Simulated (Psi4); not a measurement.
# NH (imidogen): UCCSD(T)/cc-pVTZ (sweep point 2)

What is the vertical ionisation energy of NH (imidogen) at UCCSD(T)/cc-pVTZ (sweep point 2)? 

Program for the calculation: Psi4 1.11.

**What is known from experiment.**

Q: What is the bond length?
A: The isotope-independent Born–Oppenheimer equilibrium distance is 103.606721 ± 0.000013 pm, derived from a Dunham analysis of rotational and ro-vibrational data for NH, ¹⁵NH, ND and ¹⁵ND [1].

Q: What are the rotational constants of ¹⁵ND?
A: Millimetre and submillimetre-wave spectroscopy of a discharge in ¹⁵N₂, D₂ and argon, in a cell cooled by liquid nitrogen, gives B₀ = 261083.4809 ± 0.0096 MHz and B₁ = 253597.797 ± 0.024 MHz, with 1σ statistical errors [1]. Zero-point motion places B₀ about 1.4 % below the equilibrium constant, as half the step from B₀ to B₁ shows.

Q: How large is the spin-spin splitting?
A: For ¹⁵ND in v = 0, the same spectra give the electron spin-spin parameter λ₀ = 27544.852 ± 0.022 MHz [1]; the zero-field splitting D is 2λ.

Q: What are the hyperfine constants?
A: In v = 0 of ¹⁵ND, the Fermi contact constants b_F are −26.519 ± 0.020 MHz for ¹⁵N and −10.062 ± 0.021 MHz for D, and the dipolar constants c are 95.154 ± 0.056 MHz and 14.236 ± 0.078 MHz [1]. The deuterium quadrupole coupling eQq is 0.271 ± 0.093 MHz [1], so its 1σ error is about a third of the value.

Q: Where does NH emit?
A: A peak at 336.0 nm in the optical emission of an Ar/H₂/N₂ hollow cathode discharge is attributed, with reference to earlier work, to the A ³Π–X ³Σ⁻ band [2]. It is the position of an emission band, not a vertical excitation energy.

Sources

[1] "The rotational spectrum of $^{15}$ND. Isotopic-independent Dunham-type analysis of the imidogen radical" (2018, arXiv:1811.02370)
[2] "Generation of Ammonia in a Pulsed Hollow Cathode Discharge Operated in an Ar/H2/N2 Gas Mixture Detected by Fourier Transform Infrared" (2024, doi:10.1021/acssuschemeng.4c08054)

The runs below aren't set against these values.

### 1 Starting point

The species is NH (2 atoms), meant as a triplet with charge 0. As SMILES, `[NH]`. The bond length is the measured one.

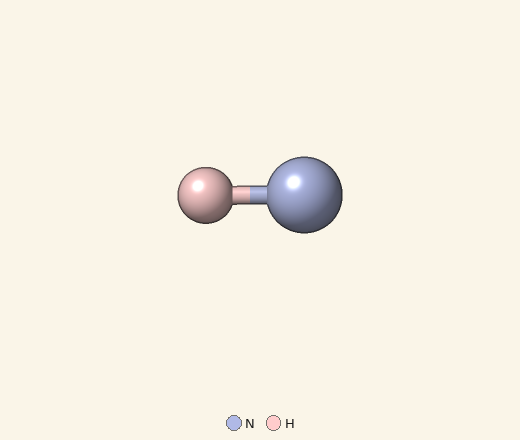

Viewed from a chosen angle; nitrogen light blue, hydrogen pink.

### 2 A single-point energy at UCCSD(T)/cc-pVTZ (sweep point 2)

The input, job.in:

```
memory 1600 MB

molecule {
  0 3
  N      0.000000     0.000000     0.000000
  H      0.000000     0.000000     1.036210
  symmetry c1
}

set globals {
  basis cc-pVTZ
  reference uhf
  puream true
  scf_type pk
  num_frozen_docc 1
  maxiter 150
}

energy("ccsd(t)")
```

The run is started by

```
$ psi4 -n 1 job.in job.out
```

job.out:

```text
[...]
  Running in c1 symmetry.
[...]
  Nuclear repulsion =    3.574797072687969
[...]
  Multiplicity = 3
[...]
  Nalpha       = 5
  Nbeta        = 3
[...]
    Number of basis functions: 44
[...]
   @UHF iter   1:   -54.96214437054796   -8.91368e-01   3.78440e-03 ADIIS/DIIS
[...]
   @UHF iter  11:   -54.98122191670689   -5.44276e-12   7.08411e-09 DIIS
[...]
   @S^2 Observed:                2.015316819E+00
[...]
    Orbital Energies [Eh]
    ---------------------
    Alpha Occupied:
       1A    -15.634129     2A     -1.170209     3A     -0.582828
       4A     -0.543454     5A     -0.543454
    Alpha Virtual:
       6A      0.147371     7A      0.513701     8A      0.593916
       9A      0.593916    10A      0.627144    11A      0.758996
      12A      0.838254    13A      0.838254    14A      1.197085
      15A      1.197085    16A      1.419758    17A      1.555255
      18A      1.555255    19A      1.835946    20A      2.545088
      21A      3.171065    22A      3.171065    23A      3.365961
      24A      3.365961    25A      3.616113    26A      3.616113
[...]
  @UHF Final Energy:   -54.98122191670689
   => Energetics <=
    Nuclear Repulsion Energy =              3.5747970726879688
    One-Electron Energy =                 -81.6396844789894800
    Two-Electron Energy =                  23.0836654895946154
    Total Energy =                        -54.9812219167068932
  UHF NO Occupations:
  HONO-2 :    3  A 1.9939644
  HONO-1 :    4  A 1.0000000
[...]
 Multipole Moments:
 ------------------------------------------------------------------------------------
     Multipole            Electronic (a.u.)      Nuclear  (a.u.)        Total (a.u.)
 ------------------------------------------------------------------------------------
 L = 1.  Multiply by 2.5417464519 to convert [e a0] to [Debye]
 Dipole X            :          0.0000000            0.0000000            0.0000000
 Dipole Y            :          0.0000000            0.0000000            0.0000000
 Dipole Z            :         -0.2571501            0.9063969            0.6492469
 Magnitude           :                                                    0.6492469
[...]
      * MP2 total energy                      =  -55.117955922643667
[...]
      * CCSD total energy                     =  -55.136904788823628
[...]
      * CCSD(T) total energy                     =  -55.140681807959147
[...]
```

Run time: 4.2 s. Hardware: 1 thread of Intel Xeon Platinum 8259CL at 2.50GHz (Skylake/Cascade Lake), shared host; peak memory 0.25 GiB.

### 3 The doublet cation at the same level

The input, hn.inp:

```
memory 1600 mb

molecule molecule1 {
  1 2
  N      0.000000     0.000000     0.000000
  H      0.000000     0.000000     1.036210
  symmetry c1
}

set {
  basis           cc-pVTZ
  reference       uhf
  puream          true
  scf_type        pk
  num_frozen_docc 1
  maxiter         150
}

e, wfn = energy("ccsd(t)", return_wfn=True)
```

The run is started by

```
$ psi4 -n 1 hn.inp hn.out
```

hn.out:

```text
[...]
  Running in c1 symmetry.
[...]
  Nuclear repulsion =    3.574797072687969
[...]
  Multiplicity = 2
[...]
  Nalpha       = 4
  Nbeta        = 3
[...]
    Number of basis functions: 44
[...]
   @UHF iter   1:   -54.43161364840005   -3.60837e-01   8.16262e-03 ADIIS/DIIS
[...]
   @UHF iter  11:   -54.50990779415207   -3.55271e-13   2.23674e-09 DIIS
[...]
   @S^2 Observed:                7.565227672E-01
[...]
    Orbital Energies [Eh]
    ---------------------
    Alpha Occupied:
       1A    -16.210532     2A     -1.590600     3A     -1.051537
       4A     -1.039682
    Alpha Virtual:
       5A     -0.409840     6A     -0.134354     7A      0.172178
       8A      0.231539     9A      0.272685    10A      0.291605
      11A      0.415521    12A      0.472854    13A      0.481905
      14A      0.807044    15A      0.807946    16A      1.041325
      17A      1.162311    18A      1.169666    19A      1.439360
      20A      2.128110    21A      2.672545    22A      2.726113
      23A      2.940506    24A      2.940569    25A      3.163549
[...]
  @UHF Final Energy:   -54.50990779415207
   => Energetics <=
    Nuclear Repulsion Energy =              3.5747970726879688
    One-Electron Energy =                 -77.6409791083435010
    Two-Electron Energy =                  19.5562742415034627
    Total Energy =                        -54.5099077941520704
  UHF NO Occupations:
  HONO-2 :    2  A 1.9994868
  HONO-1 :    3  A 1.9972493
[...]
 Multipole Moments:
 ------------------------------------------------------------------------------------
     Multipole            Electronic (a.u.)      Nuclear  (a.u.)        Total (a.u.)
 ------------------------------------------------------------------------------------
 L = 1.  Multiply by 2.5417464519 to convert [e a0] to [Debye]
 Dipole X            :          0.0000000            0.0000000            0.0000000
 Dipole Y            :         -0.0000000            0.0000000           -0.0000000
 Dipole Z            :         -0.0873605            0.9063969            0.8190365
 Magnitude           :                                                    0.8190365
[...]
      * MP2 total energy                      =  -54.620673735421455
[...]
      * CCSD total energy                     =  -54.646458883428693
[...]
      * CCSD(T) total energy                     =  -54.649433525165890
[...]
```

It took 4.2 s on 1 thread of Intel Xeon Platinum 8259CL at 2.50GHz (Skylake/Cascade Lake), shared host; peak memory 0.24 GiB.

### 4 Outcome

At UCCSD(T)/cc-pVTZ (sweep point 2), 1 core orbital frozen:

```
                                                                  quantity         value
                                                  triplet NH: total energy  -55.14068 Eh
    triplet NH: HOMO energy (Hartree–Fock orbitals) (highest over α and β)     -13.77 eV
     triplet NH: LUMO energy (Hartree–Fock orbitals) (lowest over α and β)       3.67 eV
                    triplet NH: correlation energy (1 core orbital frozen)    -159.5 mEh
                                                triplet NH: (T) correction     -3.78 mEh
                             triplet NH: ⟨S²⟩ of the reference determinant         2.015
                                                 triplet NH: T1 diagnostic         0.014
                                              doublet cation: total energy  -54.64943 Eh
doublet cation: HOMO energy (Hartree–Fock orbitals) (highest over α and β)     -27.43 eV
 doublet cation: LUMO energy (Hartree–Fock orbitals) (lowest over α and β)     -11.15 eV
                doublet cation: correlation energy (1 core orbital frozen)    -139.5 mEh
                                            doublet cation: (T) correction     -2.97 mEh
                         doublet cation: ⟨S²⟩ of the reference determinant         0.757
                                             doublet cation: T1 diagnostic         0.012
                        vertical ionisation energy (to the doublet cation)     13.368 eV
```

What this shows: The vertical ionisation energy comes to 13.37 eV (308 kcal/mol). The triples (triplet NH) make up 2.4 % of the correlation energy. The triples (doublet cation) make up 2.1 % of the correlation energy.
